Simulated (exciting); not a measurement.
Ca

Input

```
import subprocess
import xml.etree.ElementTree as ET
from ase.io import read
from ase.units import Bohr

atoms = read("Ca.cif")
import spglib
from ase import Atoms
cell, positions, numbers = spglib.find_primitive((atoms.cell[:], atoms.get_scaled_positions(), atoms.numbers), symprec=1e-5)
atoms = Atoms(numbers, cell=cell, scaled_positions=positions, pbc=True)
rmt = {'Ca': 2.2}  # bohr
tasks = """
<groundstate do="fromscratch" ngridk="9 9 9" rgkmax="7.5" gmaxvr="14" lmaxapw="10" lmaxmat="10" lmaxvr="8" xctype="GGA_PBE" stype="Fermi Dirac" swidth="0.00099958" nempty="8" ValenceRelativity="iora*" epsengy="1e-05" epspot="1e-05" maxscl="60" outputlevel="low"/>
<properties>
  <bandstructure>
    <plot1d>
      <path steps="60">
        <point coord="0 0 0" label="G"/>
        <point coord="0 0 0.5" label="X"/>
        <point coord="-0.5 0.5 0.5" label="M"/>
        <point coord="0 0 0" label="G"/>
        <point coord="0.4979431934 0.4979431934 -0.4979431934" label="Z"/>
        <point coord="0.25 0.25 0.25" label="P"/>
        <point coord="0 0.5 0" label="N"/>
        <point coord="-0.4979431934 0.5020568066 0.4979431934" label="Z1"/>
        <point coord="-0.5 0.5 0.5" label="M" breakafter="true"/>
        <point coord="0 0 0.5" label="X"/>
        <point coord="0.25 0.25 0.25" label="P"/>
      </path>
    </plot1d>
  </bandstructure>
  <chargedensityplot>
    <plot3d>
      <box grid="20 20 20">
        <origin coord="0 0 0"/>
        <point coord="1 0 0"/>
        <point coord="0 1 0"/>
        <point coord="0 0 1"/>
      </box>
    </plot3d>
  </chargedensityplot>
  <elfplot>
    <plot3d>
      <box grid="20 20 20">
        <origin coord="0 0 0"/>
        <point coord="1 0 0"/>
        <point coord="0 1 0"/>
        <point coord="0 0 1"/>
      </box>
    </plot3d>
  </elfplot>
  <exccplot>
    <plot3d>
      <box grid="20 20 20">
        <origin coord="0 0 0"/>
        <point coord="1 0 0"/>
        <point coord="0 1 0"/>
        <point coord="0 0 1"/>
      </box>
    </plot3d>
  </exccplot>
  <DFTD2/>
</properties>
"""

root = ET.Element("input")
ET.SubElement(root, "title").text = "Ca"
structure = ET.SubElement(root, "structure", speciespath="./", tshift="false")
crystal = ET.SubElement(structure, "crystal", scale="1.0")
for vector in atoms.cell / Bohr:
    ET.SubElement(crystal, "basevect").text = " ".join(f"{x:.12f}" for x in vector)
symbols = atoms.get_chemical_symbols()
for element in dict.fromkeys(symbols):
    species = ET.SubElement(structure, "species", speciesfile=element + ".xml", rmt=str(rmt[element]))
    for symbol, position in zip(symbols, atoms.get_scaled_positions(wrap=False)):
        if symbol == element:
            ET.SubElement(species, "atom", coord=" ".join(f"{x:.12f}" for x in position))
root.extend(ET.fromstring("<tasks>" + tasks + "</tasks>"))
ET.indent(root)
ET.ElementTree(root).write("input.xml")
subprocess.run(["exciting_smp"], check=True)
```

Launched as:

```sh
OMP_NUM_THREADS=1 python run_exciting.py
```

Below, planes, directions and counts refer to the conventional cell (a = 4.41 Å, b = 4.41 Å, c = 4.39 Å, α = 90.00°, β = 90.00°, γ = 90.00°).

Space group I4/mmm; a structure from a database of computed crystals, not necessarily the ambient phase.

Computed with exciting, exciting Kohn-Sham DFT of a periodic cell, PBE with D2, all-electron LAPW+lo, shipped species files.

The calculation treats all electrons.

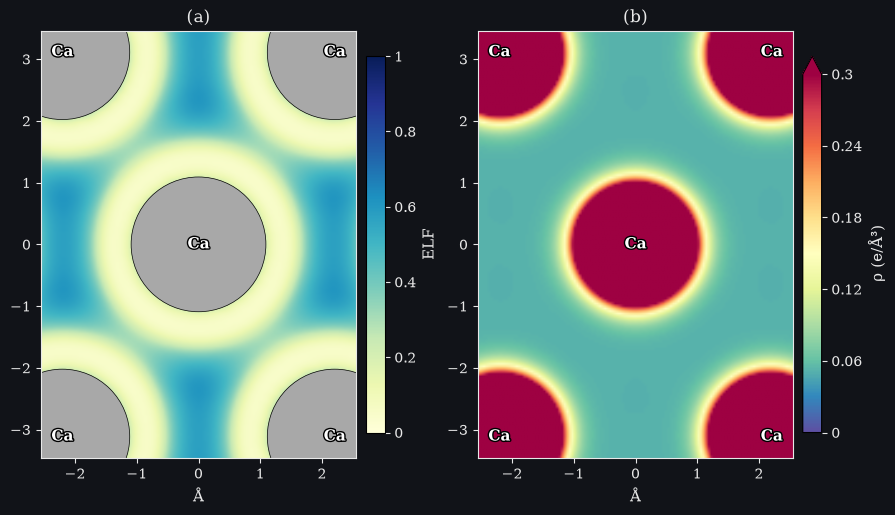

Figure 1. (a) ELF; (b) total electron density on the (011̄) plane of the conventional cell. Grey discs cover the atomic cores in the ELF map.

What do the fields say about this system?

- The section cuts through Ca sites.
- Ca–Ca (3.81 Å): the density is about 0.05 e/Å³ at the midpoint; the ELF is about 0.30 at the midpoint (no localised pair shows between them).
- Between the atoms the lowest density in this plane is 0.05 e/Å³.

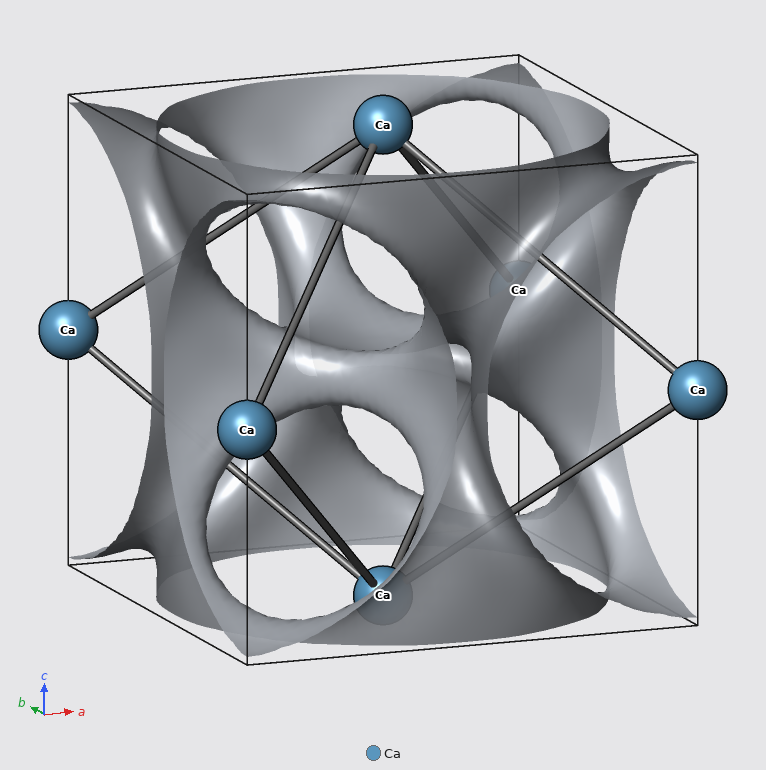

Figure 2. Isosurface of the ELF at 0.55 (grey), seen slightly off an axis. Core shells and regions of very low density are left out. Sticks mark near contacts.

Describe the localisation domains.

At this value the surface marks out one network that runs through the whole crystal, counted in one cell of 2 atoms. Regions shared between cells count once. There are no localised bonds or lone pairs at this value.

Run time: the PBE+D2 band structure behind this took 61 s of wall time on one thread of Arm Neoverse V1. The host was shared, so the time is rough.
